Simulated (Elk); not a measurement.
# Cu3N: optical spectrum from first principles

Wanted: where Cu3N starts to absorb, how strongly, and its refractive index. The cell comes from an older database entry, whose edges can differ from later determinations, mostly by under a per cent.

Program: Elk 11.2.3 (patched build). Level of theory: DFT, LDA, all-electron APW+lo, Dirac cores, scalar-relativistic bands, independent-particle optical response without local fields. Results are calculated unless marked as measured.

The database entry behind the starting cell differs from later determinations by our own check (0.1 to 0.3 % short, probably kX units), so it need not match the best structure at ambient conditions.

## 1. Starting point

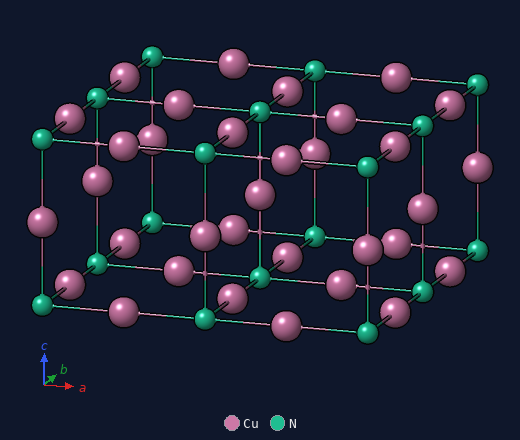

The starting structure, seen slightly off an axis (copper pink, nitrogen teal). 2×2×1 cells are drawn. Some periodic images of atoms are drawn too.

## 2. Ground state

First the ground state: is it a metal or has it a gap?

This step: DFT, LDA, all-electron APW+lo, Dirac cores, scalar-relativistic bands, ground state (Elk 11.2.3 (patched build)).

The input, elk.in:

```
tasks
  0
  120

xctype
  3

nempty
  9

lorbcnd
  .true.

rgkmax
  7.0

swidth
  0.0018375

maxscl
  100

epsengy
  1e-05

sppath
  './'

avec
  7.194187356450 0.000000000000 0.000000000000
  0.000000000000 7.194187356450 0.000000000000
  0.000000000000 0.000000000000 7.194187356450

atoms
  2
  'Cu.in'
  3
  0.000000000000 0.000000000000 0.500000000000   0.000 0.000 0.000
  0.000000000000 0.500000000000 0.000000000000   0.000 0.000 0.000
  0.500000000000 0.000000000000 0.000000000000   0.000 0.000 0.000
  'N.in'
  1
  0.000000000000 0.000000000000 0.000000000000   0.000 0.000 0.000

ngridk
  7 7 7
```

Launch:

```console
OMP_NUM_THREADS=4 elk
```

Numbers of over 12 decimals in the logs are rounded to 6 here.

Log:

```text
┌─────────────────────────┐
│ Elk code version 11.2.3 │
└─────────────────────────┘

All units are atomic (Hartree, Bohr, etc.)

┌─────────────────────────────────────────────────┐
│ Ground-state run starting from atomic densities │
└─────────────────────────────────────────────────┘

Lattice vectors :
   7.194187356       0.000000000       0.000000000
   0.000000000       7.194187356       0.000000000
   0.000000000       0.000000000       7.194187356

Reciprocal lattice vectors :
  0.8733697075       0.000000000       0.000000000
   0.000000000      0.8733697075       0.000000000
   0.000000000       0.000000000      0.8733697075

Unit cell volume      :    372.3447473
Brillouin zone volume :   0.6661842694

Muffin-tin inner radius fraction :   0.1000000000E-01

Nuclei treated as point charges

Species : 1 (Cu)
 parameters loaded from : Cu.in
 name : copper
 nuclear charge    :   -29.00000000
 electronic charge :    29.00000000
 atomic mass :    115837.2717
 muffin-tin radius :    2.026910673
 number of radial points in muffin-tin :    497
 inner part over the whole radius :   0.9767089423E-02
 number on inner part of muffin-tin    :    349
 approximate nuclear radius :   0.7406004541E-04
 number of mesh points to nuclear radius :    170
 atomic positions (lattice), magnetic fields (Cartesian) :
  1 :   0.00000000  0.00000000  0.50000000    0.00000000  0.00000000  0.00000000
  2 :   0.00000000  0.50000000  0.00000000    0.00000000  0.00000000  0.00000000
  3 :   0.50000000  0.00000000  0.00000000    0.00000000  0.00000000  0.00000000

Species : 2 (N)
 parameters loaded from : N.in
 name : nitrogen
 nuclear charge    :   -7.000000000
 electronic charge :    7.000000000
 atomic mass :    25532.65216
 muffin-tin radius :    1.520183005
 number of radial points in muffin-tin :    297
 inner part over the whole radius :   0.9959553607E-02
 number on inner part of muffin-tin    :    203
 approximate nuclear radius :   0.4939692610E-04
 number of mesh points to nuclear radius :     86
 atomic positions (lattice), magnetic fields (Cartesian) :
  1 :   0.00000000  0.00000000  0.00000000    0.00000000  0.00000000  0.00000000

Total number of atoms per unit cell :    4
Total muffin-tin volume :    119.3593868
 ratio of muffin-tin to unit cell volume :   0.3205614895

Spin treatment :
 spin-unpolarised

Number of Bravais lattice symmetries :   48
Number of crystal symmetries         :   48
Crystal has inversion symmetry
Real symmetric eigensolver will be used

k-point grid :      7     7     7
k-point offset :    0.000000000       0.000000000       0.000000000
k-point set is reduced with full crystal symmetry group
Total number of k-points :       20

Muffin-tin radius times maximum |G+k| :    7.000000000
 using average radius
Maximum |G+k| for APW functions       :    3.683767008
Maximum (1/2)|G+k|²                   :    6.785069685
Maximum |G| for potential and density :    12.00000000
Constant for pseudocharge density :    6
 order of it for each species :   13  13
 order of it for pair densities of each species (exact exchange by exxq0 0: 13) :   11   5
Radial integration step length :    1

G-vector grid sizes :     28    28    28
Number of G-vectors :    10827

Maximum angular momentum used for
 APW functions            :    8
 outer part of muffin-tin :    6
 inner part of muffin-tin :    2

Total nuclear charge    :   -94.00000000
Total core charge       :    38.00000000
Total valence charge    :    56.00000000
Total excess charge     :    0.000000000
Total electronic charge :    94.00000000

Effective Wigner radius, rₛ :   0.9815435862

Number of empty states         :     36
Total number of valence states :     65
Total number of core states    :     38

Conduction state local-orbitals added automatically
Third-order local-orbitals added for an l without core states : F
Total number of local-orbitals :    252

Exchange-correlation functional :      3     0     0
 Perdew-Wang/Ceperley-Alder, Phys. Rev. B 45, 13244 (1992)
 gradient requirement :    0
 local density approximation (LDA)

Smearing type :    3
 Fermi-Dirac
Smearing width :   0.1837500000E-02
Effective electronic temperature (K) :    580.2366081

Mixing type :    3
 Broyden mixing, J. Phys. A: Math. Gen. 17, L317 (1984)

Kohn-Sham potential initialised from atomic data

┌──────────────────────────────┐
│ Self-consistent loop started │
└──────────────────────────────┘

┌─────────────────┐
│ Loop number : 1 │
└─────────────────┘

Energies :
 Fermi                       :     0.157041
 sum of occupied eigenvalues :     -2872.1221267448
 electron kinetic            :      5070.8678613295
 core electron kinetic       :      4527.6471527131
 Coulomb                     :     -9882.7074459751
 Coulomb potential           :     -7715.3021206278
 nuclear-nuclear             :     -719.59332378935
 electron-nuclear            :     -10631.272919247
 Hartree                     :      1468.1587970616
 Madelung                    :     -6025.0563856612
 xc potential                :     -227.68786744641
 exchange                    :     -191.50410513655
 correlation                 :     -8.123799
 electron entropic           :    -0.36167184158160E-05
 total energy                :     -5011.4674920211

Density of states at Fermi energy :   0.1228526592
 (states/Hartree/unit cell)

Estimated indirect band gap :   0.2622434094E-01
 from k-point 20 to k-point 10
Estimated direct band gap   :   0.3337373496E-01
 at k-point 20

Charges :
 core                        :    38.00000000
 valence                     :    56.00000000
 interstitial                :    6.593304322
 muffin-tins (core leakage)
  species : 1 (Cu)
   atom 1                    :    26.94272071     (  0.1439449690E-02)
   atom 2                    :    26.94272071     (  0.1439449690E-02)
   atom 3                    :    26.94272071     (  0.1439449690E-02)
  species : 2 (N)
   atom 1                    :    6.578533537     ( -0.4056335388E-06)
 total in muffin-tins        :    87.40669568
 total calculated charge     :    93.99547457
 total charge                :    94.00000000
 error                       :   0.4525434357E-02

┌─────────────────┐
│ Loop number : 2 │
└─────────────────┘

Energies :
 Fermi                       :     0.155350
 sum of occupied eigenvalues :     -2872.4404404895
 electron kinetic            :      5072.4107595925
 core electron kinetic       :      4527.8735412183
 Coulomb                     :     -9884.0766849749
 Coulomb potential           :     -7714.3778780165
 nuclear-nuclear             :     -719.59332378935
 electron-nuclear            :     -10634.936831752
 Hartree                     :      1470.4534705667
 Madelung                    :     -6026.8877459666
 xc potential                :     -230.47332206559
 exchange                    :     -191.62098380624
 correlation                 :     -8.127039
 electron entropic           :    -0.29962770849475E-05
 total energy                :     -5011.4139516748

Density of states at Fermi energy :   0.1000589893
 (states/Hartree/unit cell)

Estimated indirect band gap :   0.2684013405E-01
 from k-point 20 to k-point 10
Estimated direct band gap   :   0.3467543033E-01
 at k-point 20

Charges :
 core                        :    38.00000000
 valence                     :    56.00000000
 interstitial                :    6.540992493
 muffin-tins (core leakage)
  species : 1 (Cu)
   atom 1                    :    26.97010379     (  0.1433294294E-02)
   atom 2                    :    26.97010379     (  0.1433294294E-02)
   atom 3                    :    26.97010379     (  0.1433294294E-02)
  species : 2 (N)
   atom 1                    :    6.548696137     ( -0.3989472344E-06)
 total in muffin-tins        :    87.45900751
 total calculated charge     :    93.99549740
 total charge                :    94.00000000
 error                       :   0.4502598090E-02

RMS change in Kohn-Sham potential (target) :   0.5230030524     (  0.1000000000E-05)
Absolute change in total energy (target)   :   0.5354034632E-01 (  0.1000000000E-04)

[... 15 loops left out ...]

┌──────────────────┐
│ Loop number : 18 │
└──────────────────┘

Energies :
 Fermi                       :     0.189041
 sum of occupied eigenvalues :     -2871.5248552081
 electron kinetic            :      5094.0677217434
 core electron kinetic       :      4527.9174523717
 Coulomb                     :     -9904.2826647145
 Coulomb potential           :     -7698.7668021594
 nuclear-nuclear             :     -719.59332378935
 electron-nuclear            :     -10690.944017739
 Hartree                     :      1506.2546768136
 Madelung                    :     -6054.8992636348
 xc potential                :     -266.82577479208
 exchange                    :     -193.37794636769
 correlation                 :     -8.173383
 electron entropic           :    -0.29593789469207E-06
 total energy                :     -5011.7662722424

Density of states at Fermi energy :   0.7793446566E-02
 (states/Hartree/unit cell)

Estimated indirect band gap :   0.3625565466E-01
 from k-point 20 to k-point 10
Estimated direct band gap   :   0.4992406024E-01
 at k-point 19

Charges :
 core                        :    38.00000000
 valence                     :    56.00000000
 interstitial                :    5.928951300
 muffin-tins (core leakage)
  species : 1 (Cu)
   atom 1                    :    27.45741614     (  0.1313249184E-02)
   atom 2                    :    27.45741614     (  0.1313249184E-02)
   atom 3                    :    27.45741614     (  0.1313249184E-02)
  species : 2 (N)
   atom 1                    :    5.698800279     ( -0.3771982713E-06)
 total in muffin-tins        :    88.07104870
 total calculated charge     :    93.99596745
 total charge                :    94.00000000
 error                       :   0.4032545397E-02

RMS change in Kohn-Sham potential (target) :   0.3649102044E-08 (  0.1000000000E-05)
Absolute change in total energy (target)   :   0.3744655260E-05 (  0.1000000000E-04)

Convergence targets achieved

┌──────────────────┐
│ Loop number : 19 │
└──────────────────┘

Energies :
 Fermi                       :     0.189041
 sum of occupied eigenvalues :     -2871.5248553466
 electron kinetic            :      5094.0677216672
 core electron kinetic       :      4527.9174523451
 Coulomb                     :     -9904.2826647319
 Coulomb potential           :     -7698.7668021126
 nuclear-nuclear             :     -719.59332378935
 electron-nuclear            :     -10690.944017822
 Hartree                     :      1506.2546768794
 Madelung                    :     -6054.8992636756
 xc potential                :     -266.82577490118
 exchange                    :     -193.37794636988
 correlation                 :     -8.173383
 electron entropic           :    -0.29593782556304E-06
 total energy                :     -5011.7662723383

Density of states at Fermi energy :   0.7793444566E-02
 (states/Hartree/unit cell)

Estimated indirect band gap :   0.3625565558E-01
 from k-point 20 to k-point 10
Estimated direct band gap   :   0.4992406099E-01
 at k-point 19

Charges :
 core                        :    38.00000000
 valence                     :    56.00000000
 interstitial                :    5.928951301
 muffin-tins (core leakage)
  species : 1 (Cu)
   atom 1                    :    27.45741614     (  0.1313249183E-02)
   atom 2                    :    27.45741614     (  0.1313249183E-02)
   atom 3                    :    27.45741614     (  0.1313249183E-02)
  species : 2 (N)
   atom 1                    :    5.698800277     ( -0.3771977770E-06)
 total in muffin-tins        :    88.07104870
 total calculated charge     :    93.99596745
 total charge                :    94.00000000
 error                       :   0.4032545395E-02

┌──────────────────────────────┐
│ Self-consistent loop stopped │
└──────────────────────────────┘

Warning : core states of species 1 leak from the muffin-tin :   0.1313249183E-02

Wrote STATE.OUT
```

Elapsed: 13 s, on 4 threads of Intel Xeon 6975P-C (Granite Rapids), shared host; peak memory 0.14 GiB.

Read-outs, printed or worked out from the files:

```
total energy           : -5012 Ha
Fermi energy           : 5.144 eV
DOS at the Fermi level : 2.86e-4 states/eV/cell
gap on the k-mesh      : 0.9866 eV
direct gap on the mesh : 1.359 eV
```

There is a gap, 0.99 eV on this mesh (points off the mesh can give less), so no carriers' term is needed.

## 3. Independent particles

With the density converged, the vertical transitions are summed over the zone.

This step: DFT, LDA, all-electron APW+lo, Dirac cores, scalar-relativistic bands, independent-particle optical response without local fields (Elk 11.2.3 (patched build)).

Edit elk.in of step 2 so:

```diff
@@ -1,4 +1,6 @@
 tasks
-  0
-  120
+  121
+
+optcomp
+  1 1
 
@@ -17,9 +19,7 @@
 swidth
-  0.0018375
+  0.0055124
 
-maxscl
-  100
-
-epsengy
-  1e-05
+wplot
+  400 100 0
+  0.0 0.58799
```

Launch:

```console
OMP_NUM_THREADS=4 elk
```

Log:

```text
┌─────────────────────────────────┐
│ Elk code version 11.2.3 started │
└─────────────────────────────────┘

┌────────────────────┐
│ Current task : 121 │
└────────────────────┘
Info(checkmt): changed muffin-tin radius of species 1 (Cu) from   2.4000 to   2.0269
Info(checkmt): changed muffin-tin radius of species 2 (N) from   1.8000 to   1.5202

Info(dielectric):
 dielectric tensor written to EPSILON_ij.OUT
 optical conductivity written to SIGMA_ij.OUT
 for components
  i = 1, j = 1

┌──────────────────┐
│ Elk code stopped │
└──────────────────┘
```

Elapsed: 1.2 s, on 4 threads; peak memory 0.04 GiB.

Read-outs, printed or worked out from the files:

| Quantity | Value |
| --- | --- |
| electronic dielectric constant ε∞, mean over x, y and z (by symmetry where fewer were run) | 11.57 |

The Im ε, E ∥ x has structure finer than the step of the table below, so its rows give means over 1 eV, whole bins alone (the curve runs from 0 to 16.0 eV). Peaks (eV: height): 1.8: 20.5, 3.3: 11.8.

Sum at mesh points, not converged in k; values under the direct gap are tails of Lorentzian lines. The Im ε, E ∥ x by photon energy; means over each step:

```
photon energy (eV)  Im ε, E ∥ x
                 1         1.90
                 2         11.1
                 3         8.50
                 4         5.94
                 5         4.90
                 6         4.84
                 7         3.94
                 8         3.20
                 9         3.45
                10         2.94
                11         1.80
                12         1.65
                13         1.63
                14         1.22
                15        0.926
```

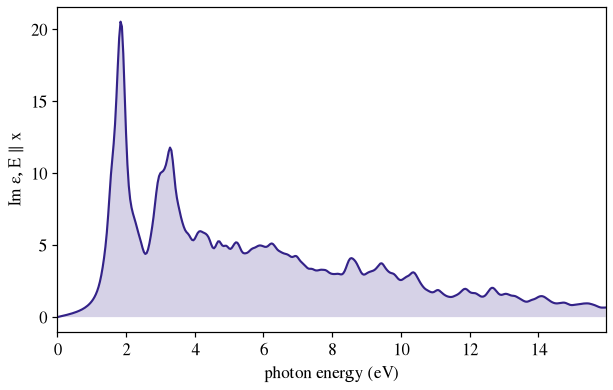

Im ε, E ∥ x, plotted against photon energy.

The reflectivity at normal incidence, E ∥ x has structure finer than the step of the table below, so its rows give means over 1 eV, whole bins alone (the curve runs from 0 to 16.0 eV). Peaks (eV: height): 1.9: 50.0, 3.4: 41.8, 6.3: 27.9, 8.7: 26.8, 9.6: 28.1, 10.6: 33.6, 14.3: 23.6.

Sum at mesh points, not converged in k. Reflectivity at normal incidence, E ∥ x against photon energy; means over each step:

```
photon energy (eV)  reflectivity at normal incidence, E ∥ x (%)
                 1                                         34.4
                 2                                         38.6
                 3                                         34.4
                 4                                         29.2
                 5                                         24.9
                 6                                         25.7
                 7                                         25.5
                 8                                         20.3
                 9                                         23.8
                10                                         26.8
                11                                         26.7
                12                                         17.7
                13                                         21.0
                14                                         19.2
                15                                         16.4
```

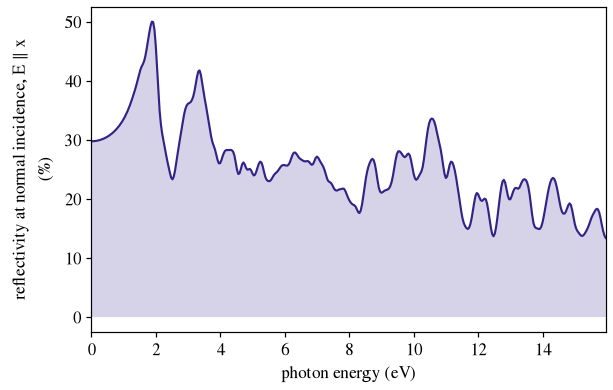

Reflectivity at normal incidence, E ∥ x, plotted against photon energy.

The loss function −Im 1/ε at q → 0, E ∥ x has structure finer than the step of the table below, so its rows give means over 1 eV, whole bins alone (the curve runs from 0 to 16.0 eV). Peaks (eV: height): 11.4: 0.713, 12.4: 0.701, 13.7: 0.930, 15.8: 1.49.

Sum at mesh points, not converged in k; values under the direct gap are tails of Lorentzian lines. The loss function −Im 1/ε at q → 0, E ∥ x by energy loss; means over each step:

```
energy loss (eV)  loss function −Im 1/ε at q → 0, E ∥ x
               1                                0.00702
               2                                 0.0748
               3                                 0.0749
               4                                  0.157
               5                                  0.181
               6                                  0.190
               7                                  0.254
               8                                  0.295
               9                                  0.288
              10                                  0.336
              11                                  0.530
              12                                  0.606
              13                                  0.612
              14                                  0.816
              15                                   1.07
```

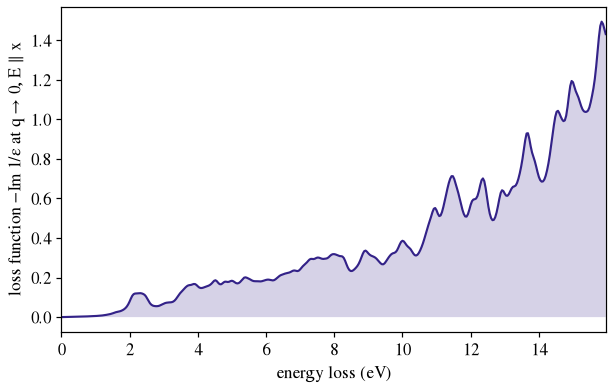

Loss function −Im 1/ε at q → 0, E ∥ x, plotted against energy loss.

From ε follow the optical constants at some laser and lamp lines:

```
wavelength (nm)     n      k  R (%)     1/α
           1550  3.60  0.090   31.9  1.4 µm
            800  4.44  1.075   42.2   59 nm
            633  2.87  2.723   48.7   18 nm
            532  2.32  1.316   27.2   32 nm
            405  3.01  1.684   36.3   19 nm
            308  2.05  1.357   26.4   18 nm
            248  1.85  1.287   24.3   15 nm
```

Below the direct gap, k and the depth come from the tails of the Lorentzian lines, not from transitions.

Rows near the edge hang on the gap, which this functional as a rule makes too small, and phonon-assisted absorption is left out.

## 4. What came out

```yaml
electronic_dielectric_constant_eps_infinity_mean_over_x_y_and_z_by_symmetry_where_fewer_were_run_independent_particles: 11.6
```

In words: At this level (LDA, independent particles) Cu3N has ε∞ = 11.6 and n = 3.60 at 1550 nm. On the mesh the gap is 0.99 eV and the least direct gap 1.36 eV, so on this mesh the band edges lie at different points. Excitons and phonon-assisted transitions are missing, and so are local fields; LDA gaps are as a rule too small, which pulls the onset down and ε∞ up. The sum runs over mesh points 0.24 Å⁻¹ apart with no interpolation, so peaks are partly noise of the mesh and static values carry its error. Besides steps told in other documents, this task had 2 steps that ran out of time; those not told in a step above aren't shown.

[Machine, clock and banner lines and Python warnings are left out of the logs.]

[Logs are printed without paths, hosts, clocks, repeated set-up lines and the standing remarks that a program may print on its own settings, such as how far it seeks lower states.]

[Hosts, paths, dates, database ids (printed as entryN), source tags and the programs' standing remarks are cut or masked in the printed files.]
